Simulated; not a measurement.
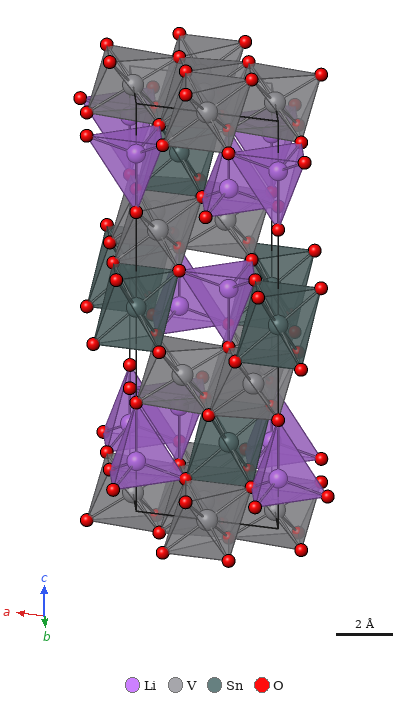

*The input geometry (polyhedral view of the cell 3 times as large as that of the calculation, set on its symmetry axes, seen at an oblique angle; polyhedra are completed across the faces of the cell).*

**Geometry relaxation, with input and output: Li2V3SnO8 (part 1 of 3)**

- system: Li2V3SnO8 (R-3m, 14 atoms in the cell)
- method: DFT r2SCAN, scalar-relativistic, plane waves, PAW, spin-polarised

The structure derives from a Materials Project entry. Figures and captions count atoms from 1; the log counts them from 0 in places.

Output
```
Engine: dft, aarch64-unknown-linux-gnu
Pseudopotentials: kind: paw
Pseudopotential: Li, paw, valence charge 3, recommended cutoff 500 eV (meta_gga), Li.paw
Pseudopotential: V, paw, valence charge 13, recommended cutoff 500 eV (meta_gga), V.paw
Pseudopotential: Sn, paw, valence charge 14, recommended cutoff 500 eV (meta_gga), Sn.paw
Pseudopotential: O, paw, valence charge 6, recommended cutoff 500 eV (meta_gga), O.paw
Functional definition: r2SCAN
  parameter k0 = 0.174
  parameter k1 = 0.065
  parameter a1 = 4.9479
  exchange = r2scan_x(k0 = k0, k1 = k1, a1 = a1)
  correlation = r2scan_c
Crystal: 14 atoms, lattice volume = 149.345 Å³
Basis set: ecut = 500 eV, 3823 PW (Γ), exchange–correlation on 180×180×180 points (64 copies of the dense FFT grid, shifted against one another)
Bands: 70, of which v1, the nominal top of the filled ones, is band 54 counted from 1 (53 counted from 0)
Symmetry: 12 space group operations
Space group: R-3m (ITA 166), of the structure as read, at distance tolerance 5.3e-5 Å
Magnetic group: BNS 166.97 (UNI 1327), of the structure as read, at distance tolerance 5.3e-5 Å
k-points: 32 of 216
Non-local potential: Li, projectors of the file, l = 0: 3, l = 1: 2, l = 2: 1
Non-local potential: V, projectors of the file, l = 0: 3, l = 1: 2, l = 2: 3, l = 3: 1
Non-local potential: Sn, projectors of the file, l = 0: 2, l = 1: 2, l = 2: 2, l = 3: 2
Non-local potential: O, projectors of the file, l = 0: 2, l = 1: 2, l = 2: 1
PAW form: soft (Blöchl's): semilocal exchange-correlation on the pseudo side does not see the compensation charge
PAW frozen core: V, regenerated for the run's functional (the file was generated under x = pbe(κ = 0.804, μ = 0.2195149727645171), c = pbe(β = 0.06672455060314922))
PAW frozen core: Sn, regenerated for the run's functional (the file was generated under x = pbe(κ = 0.804, μ = 0.2195149727645171), c = pbe(β = 0.06672455060314922))
PAW frozen core: O, regenerated for the run's functional (the file was generated under x = pbe(κ = 0.804, μ = 0.2195149727645171), c = pbe(β = 0.06672455060314922))
PAW one-centre angular grid: Li, 302 points (default); XC on 327 of its mesh's 2665 points in the sphere
PAW one-centre angular grid: V, 590 points (default); XC on 160 Gauss nodes
PAW one-centre angular grid: Sn, 590 points (default); XC on 249 of its mesh's 2787 points in the sphere
PAW one-centre angular grid: O, 302 points (default); XC on 160 Gauss nodes
Initial density: superposition of atomic densities (chi_scale 0.1, normalization cell, long waves kept (reshape's long-wave potential 0.07 eV rms))
Starting moments: Σ|m| = 4.23 μB on 3 of 14 sites
Initial wavefunctions: pseudopotential atomic-orbital guess
Functional: x = r2scan, c = r2scan; τ floored in thin density (d = 2e-4 eV/Å³)
SCF iter   1: F=—  HF=-19760.559773 eV  |F-HF|=—  |Δ(HF+E_count)|=         —  Δρ=4.84e-2 (↑4.84e-2 ↓3.15e-2)  dr2=7.41e0  dr2_τ=2.50e-1  dr2_m=6.64e-1  M=4.996 μB ∫|m|=5.133 μB  β_m=1.00  ethr=3.10e-3  ⟨swp⟩=6.2  Hψ=16809  notcnv=0  defer=1
Mixer restart at iter 1: flushing history
preconditioner: auto → Kerker (q_TF=auto, 2.581 Å⁻¹)  [metal: Δε(μ)=0.011 eV  Ē_g=13.315 eV  σ=0.100 eV  W_gap=0.06  n_scr=52 (ndim 8)  ℏωp=27.0 eV  f_vac=0.000  D(μ)=12.09/eV (n_scr^D=144)]
spin=Collinear: Kerker preconditioning applied to the charge; magnetization (m = ρ↑ − ρ↓) channel mixes plain (no charge-response kernel on spin).
SCF iter   2: F=—  HF=-19761.221621 eV  |F-HF|=—  |Δ(HF+E_count)|=   6.62e-1  Δρ=3.01e-2 (↑3.01e-2 ↓2.60e-2)  dr2=4.98e0  dr2_τ=3.39e-2  dr2_m=4.55e-2  M=5.000 μB ∫|m|=5.199 μB  β_m=1.00  ethr=3.10e-3  ⟨swp⟩=2.5  Hψ=9247  notcnv=0  defer=417  κ⁻¹=1.0e0(r=1)
SCF iter   3: F=—  HF=-19761.496320 eV  |F-HF|=—  |Δ(HF+E_count)|=   2.75e-1  Δρ=1.74e-2 (↑1.54e-2 ↓1.74e-2)  dr2=2.26e0  dr2_τ=1.27e-2  dr2_m=1.38e-2  M=5.000 μB ∫|m|=5.265 μB  β_m=1.00  ethr=3.10e-3  ⟨swp⟩=2.9  Hψ=8301  notcnv=0  defer=417  κ⁻¹=2.6e-1(r=2)
SCF iter   4: F=—  HF=-19761.507191 eV  |F-HF|=—  |Δ(HF+E_count)|=   1.09e-2  Δρ=8.15e-3 (↑8.15e-3 ↓7.24e-3)  dr2=5.44e-1  dr2_τ=5.10e-3  dr2_m=9.83e-3  M=5.000 μB ∫|m|=5.373 μB  β_m=1.00  ethr=2.11e-3  ⟨swp⟩=2.7  Hψ=8864  notcnv=0  defer=455  κ⁻¹=3.9e-2(r=3)
SCF iter   5: F=—  HF=-19761.448738 eV  |F-HF|=—  |Δ(HF+E_count)|=   5.85e-2  Δρ=6.07e-3 (↑5.46e-3 ↓6.07e-3)  dr2=2.02e-1  dr2_τ=3.20e-3  dr2_m=1.71e-3  M=5.000 μB ∫|m|=5.437 μB  β_m=1.00  ethr=5.09e-4  ⟨swp⟩=2.5  Hψ=7184  notcnv=0  defer=456  κ⁻¹=8.3e-3(r=4)
SCF iter   6: F=—  HF=-19761.558775 eV  |F-HF|=—  |Δ(HF+E_count)|=         —  Δρ=3.67e-3 (↑3.67e-3 ↓2.90e-3)  dr2=6.11e-2  dr2_τ=7.18e-4  dr2_m=9.25e-4  M=5.000 μB ∫|m|=5.420 μB  β_m=1.00  ethr=1.88e-4  ⟨swp⟩=2.7  Hψ=8616  notcnv=0  defer=466
Mixer restart at iter 6: flushing history
SCF iter   7: F=—  HF=-19761.570805 eV  |F-HF|=—  |Δ(HF+E_count)|=   1.20e-2  Δρ=2.48e-3 (↑2.48e-3 ↓2.37e-3)  dr2=4.01e-2  dr2_τ=3.77e-4  dr2_m=5.35e-5  M=5.000 μB ∫|m|=5.411 μB  β_m=1.00  ethr=5.71e-5  ⟨swp⟩=1.0  Hψ=4480  notcnv=0  defer=466  κ⁻¹=1.0e0(r=1)
SCF iter   8: F=—  HF=-19761.584249 eV  |F-HF|=—  |Δ(HF+E_count)|=   1.34e-2  Δρ=1.09e-3 (↑1.09e-3 ↓9.46e-4)  dr2=1.02e-2  dr2_τ=5.83e-5  dr2_m=7.36e-5  M=5.000 μB ∫|m|=5.405 μB  β_m=1.00  ethr=3.75e-5  ⟨swp⟩=2.4  Hψ=7320  notcnv=0  defer=466  κ⁻¹=2.5e-2(r=2)
SCF iter   9: F=—  HF=-19761.584078 eV  |F-HF|=—  |Δ(HF+E_count)|=   1.71e-4  Δρ=7.07e-4 (↑7.02e-4 ↓7.07e-4)  dr2=4.48e-3  dr2_τ=2.98e-5  dr2_m=6.34e-6  M=5.000 μB ∫|m|=5.409 μB  β_m=1.00  ethr=9.51e-6  ⟨swp⟩=1.1  Hψ=4704  notcnv=0  defer=466  κ⁻¹=8.8e-3(r=3)
SCF iter  10: F=—  HF=-19761.584609 eV  |F-HF|=—  |Δ(HF+E_count)|=   5.31e-4  Δρ=4.04e-4 (↑4.04e-4 ↓3.90e-4)  dr2=1.40e-3  dr2_τ=1.03e-5  dr2_m=7.17e-6  M=5.000 μB ∫|m|=5.412 μB  β_m=1.00  ethr=4.19e-6  ⟨swp⟩=2.7  Hψ=6903  notcnv=0  defer=466  κ⁻¹=1.4e-3(r=4)
SCF iter  11: F=—  HF=-19761.584500 eV  |F-HF|=—  |Δ(HF+E_count)|=   1.09e-4  Δρ=2.51e-4 (↑2.40e-4 ↓2.51e-4)  dr2=3.90e-4  dr2_τ=4.57e-6  dr2_m=2.20e-6  M=5.000 μB ∫|m|=5.409 μB  β_m=1.00  ethr=1.31e-6  ⟨swp⟩=2.5  Hψ=6977  notcnv=0  defer=466  κ⁻¹=6.4e-4(r=5)
SCF iter  12: F=—  HF=-19761.584395 eV  |F-HF|=—  |Δ(HF+E_count)|=   1.05e-4  Δρ=1.66e-4 (↑1.66e-4 ↓1.58e-4)  dr2=9.74e-5  dr2_τ=2.23e-6  dr2_m=6.96e-7  M=5.000 μB ∫|m|=5.408 μB  β_m=1.00  ethr=3.65e-7  ⟨swp⟩=2.1  Hψ=6238  notcnv=0  defer=466  κ⁻¹=3.7e-4(r=6)
SCF iter  13: F=—  HF=-19761.584510 eV  |F-HF|=—  |Δ(HF+E_count)|=   1.15e-4  Δρ=9.58e-5 (↑9.58e-5 ↓8.46e-5)  dr2=3.77e-5  dr2_τ=4.08e-7  dr2_m=3.48e-7  M=5.000 μB ∫|m|=5.408 μB  β_m=1.00  ethr=9.10e-8  ⟨swp⟩=2.3  Hψ=6937  notcnv=0  defer=466  κ⁻¹=1.6e-4(r=7)
SCF iter  14: F=—  HF=-19761.584528 eV  |F-HF|=—  |Δ(HF+E_count)|=   1.79e-5  Δρ=5.73e-5 (↑5.73e-5 ↓4.76e-5)  dr2=1.75e-5  dr2_τ=1.08e-7  dr2_m=1.06e-7  M=5.000 μB ∫|m|=5.407 μB  β_m=1.00  ethr=3.52e-8  ⟨swp⟩=2.0  Hψ=6175  notcnv=0  defer=466  κ⁻¹=4.5e-5(r=8)
SCF iter  15: F=—  HF=-19761.584531 eV  |F-HF|=—  |Δ(HF+E_count)|=   3.47e-6  Δρ=2.85e-5 (↑2.85e-5 ↓2.60e-5)  dr2=3.31e-6  dr2_τ=5.40e-8  dr2_m=1.54e-7  M=5.000 μB ∫|m|=5.407 μB  β_m=1.00  ethr=1.64e-8  ⟨swp⟩=2.6  Hψ=7280  notcnv=0  defer=466  κ⁻¹=1.7e-5(r=8)
SCF iter  16: F=—  HF=-19761.584533 eV  |F-HF|=—  |Δ(HF+E_count)|=   1.99e-6  Δρ=1.72e-5 (↑1.66e-5 ↓1.72e-5)  dr2=1.13e-6  dr2_τ=1.67e-8  dr2_m=2.34e-9  M=5.000 μB ∫|m|=5.407 μB  β_m=1.00  ethr=3.09e-9  ⟨swp⟩=2.5  Hψ=8291  notcnv=0  defer=466  κ⁻¹=2.4e-5(r=8)
SCF iter  17: F=—  HF=-19761.584533 eV  |F-HF|=—  |Δ(HF+E_count)|=   1.56e-7  Δρ=9.11e-6 (↑9.11e-6 ↓8.57e-6)  dr2=4.21e-7  dr2_τ=4.63e-9  dr2_m=7.07e-9  M=5.000 μB ∫|m|=5.407 μB  β_m=1.00  ethr=1.06e-9  ⟨swp⟩=2.2  Hψ=7725  notcnv=0  defer=466  κ⁻¹=1.7e-5(r=8)
SCF iter  18: F=—  HF=-19761.584533 eV  |F-HF|=—  |Δ(HF+E_count)|=   1.88e-8  Δρ=4.10e-6 (↑4.10e-6 ↓3.74e-6)  dr2=1.10e-7  dr2_τ=9.98e-10  dr2_m=8.42e-10  M=5.000 μB ∫|m|=5.407 μB  β_m=1.00  ethr=3.93e-10  ⟨swp⟩=2.7  Hψ=7940  notcnv=0  defer=466  κ⁻¹=9.8e-6(r=8)
SCF iter  19: F=-19761.584533 eV  HF=-19761.584533 eV  |F-HF|=6.51e-9  |Δ(HF+E_count)|=   1.75e-9  Δρ=3.25e-6 (↑3.25e-6 ↓2.73e-6)  dr2=5.26e-8  dr2_τ=3.71e-10  dr2_m=2.99e-10  M=5.000 μB ∫|m|=5.407 μB  ethr=9.35e-11  ⟨swp⟩=15.0  Hψ=28427  notcnv=0
SCF 1 converged in 19 iterations: F = -19761.584533 eV  dr2 = 5.26e-8
  greatest PAW one-centre occupation: 1.002 electrons in one spin orbital (limit 2), on the V atom at site 2 (counted from 0), in its partial waves of l = 1
relax step   1: F+E_penalty+E_count = -19761.58453349 eV  Δ(F+E_penalty+E_count) = +0.000e0 eV  max|allowed force component| = 3.652e-2 eV/Å  Δτ_max = 0.0000 Å  P = -0.013 GPa  Ω = 149.345 Å³  (19 SCF iters, dr2 threshold 1.00e-7 eV, accepted)
Crystal: 14 atoms, lattice volume = 149.373 Å³
Initial density: handed on by an earlier stage of this run
Starting moments: Σ|m| = 4.23 μB on 3 of 14 sites; this step starts from the density that it was given
Initial wavefunctions: those handed on with the density
iter 1 solved again at ethr=4.30e-8 eV; its pass at ethr=3.10e-3 eV (dr2=4.60e-5 eV) is discarded
SCF iter   1: F=—  HF=-19761.584745 eV  |F-HF|=—  |Δ(HF+E_count)|=         —  Δρ=1.00e-4 (↑1.00e-4 ↓8.61e-5)  dr2=4.50e-5  dr2_τ=1.35e-5  dr2_m=6.48e-7  M=5.000 μB ∫|m|=5.407 μB  β_m=1.00  ethr=4.30e-8  ⟨swp⟩=1.5  Hψ=14054  notcnv=0
preconditioner: auto → Kerker (q_TF=auto, 2.402 Å⁻¹)  [metal: Δε(μ)=0.052 eV  Ē_g=13.540 eV  σ=0.100 eV  W_gap=0.28  n_scr=26 (ndim 8)  ℏωp=27.0 eV  f_vac=0.080  D(μ)=1.44/eV (n_scr^D=8)]
spin=Collinear: Kerker preconditioning applied to the charge; magnetization (m = ρ↑ − ρ↓) channel mixes plain (no charge-response kernel on spin).
SCF iter   2: F=—  HF=-19761.584758 eV  |F-HF|=—  |Δ(HF+E_count)|=   1.29e-5  Δρ=6.42e-5 (↑6.42e-5 ↓5.94e-5)  dr2=2.19e-5  dr2_τ=3.50e-7  dr2_m=8.55e-8  M=5.000 μB ∫|m|=5.408 μB  β_m=1.00  ethr=4.20e-8  ⟨swp⟩=1.0  Hψ=4480  notcnv=0  κ⁻¹=1.0e0(r=1)
SCF iter   3: F=—  HF=-19761.584759 eV  |F-HF|=—  |Δ(HF+E_count)|=   1.58e-6  Δρ=3.84e-5 (↑3.84e-5 ↓3.75e-5)  dr2=9.16e-6  dr2_τ=8.95e-8  dr2_m=6.13e-9  M=5.000 μB ∫|m|=5.408 μB  β_m=1.00  ethr=2.05e-8  ⟨swp⟩=1.0  Hψ=4480  notcnv=0  κ⁻¹=1.4e-1(r=2)
SCF iter   4: F=—  HF=-19761.584760 eV  |F-HF|=—  |Δ(HF+E_count)|=   7.85e-7  Δρ=1.99e-5 (↑1.93e-5 ↓1.99e-5)  dr2=3.11e-6  dr2_τ=1.71e-8  dr2_m=3.69e-9  M=5.000 μB ∫|m|=5.407 μB  β_m=1.00  ethr=8.56e-9  ⟨swp⟩=1.0  Hψ=4483  notcnv=0  κ⁻¹=1.7e-2(r=3)
SCF iter   5: F=—  HF=-19761.584759 eV  |F-HF|=—  |Δ(HF+E_count)|=   7.54e-7  Δρ=1.11e-5 (↑1.09e-5 ↓1.11e-5)  dr2=5.76e-7  dr2_τ=1.93e-8  dr2_m=1.28e-9  M=5.000 μB ∫|m|=5.407 μB  β_m=1.00  ethr=2.91e-9  ⟨swp⟩=2.0  Hψ=6089  notcnv=0  κ⁻¹=4.2e-4(r=4)
SCF iter   6: F=—  HF=-19761.584760 eV  |F-HF|=—  |Δ(HF+E_count)|=   3.66e-7  Δρ=5.86e-6 (↑5.86e-6 ↓5.06e-6)  dr2=1.81e-7  dr2_τ=3.37e-9  dr2_m=3.34e-9  M=5.000 μB ∫|m|=5.407 μB  β_m=1.00  ethr=5.38e-10  ⟨swp⟩=2.8  Hψ=7060  notcnv=0  κ⁻¹=1.7e-4(r=5)
SCF iter   7: F=-19761.584760 eV  HF=-19761.584760 eV  |F-HF|=2.57e-8  |Δ(HF+E_count)|=   4.97e-8  Δρ=3.19e-6 (↑3.19e-6 ↓2.87e-6)  dr2=3.58e-8  dr2_τ=1.10e-9  dr2_m=9.83e-10  M=5.000 μB ∫|m|=5.407 μB  ethr=7.79e-11  ⟨swp⟩=6.4  Hψ=25583  notcnv=0
SCF 2 converged in 7 iterations: F = -19761.584760 eV  dr2 = 3.58e-8
  greatest PAW one-centre occupation: 1.002 electrons in one spin orbital (limit 2), on the V atom at site 3 (counted from 0), in its partial waves of l = 1
relax step   2: F+E_penalty+E_count = -19761.58475963 eV  Δ(F+E_penalty+E_count) = -2.261e-4 eV  max|allowed force component| = 2.852e-2 eV/Å  Δτ_max = 0.0036 Å  P = -0.010 GPa  Ω = 149.373 Å³  energy of the carried Pulay correction = -1.635e-5 eV  (7 SCF iters, dr2 threshold 8.33e-8 eV, accepted)
Crystal: 14 atoms, lattice volume = 149.450 Å³
iter 1 solved again at ethr=6.77e-7 eV; its pass at ethr=3.10e-3 eV (dr2=7.24e-4 eV) is discarded
```

The r2SCAN cell relaxation behind this (14 atoms in its input) took 4.7 min of wall time on 2 threads of Arm Neoverse V1, with a peak memory of 1.3 GiB. Command: `dft run input.yaml --threads 2 --pin off --max-ram 5120MiB --backend cpu --events-out ev --progress --plain --runs-dir out`. The host was shared with other jobs. The program was a development build.
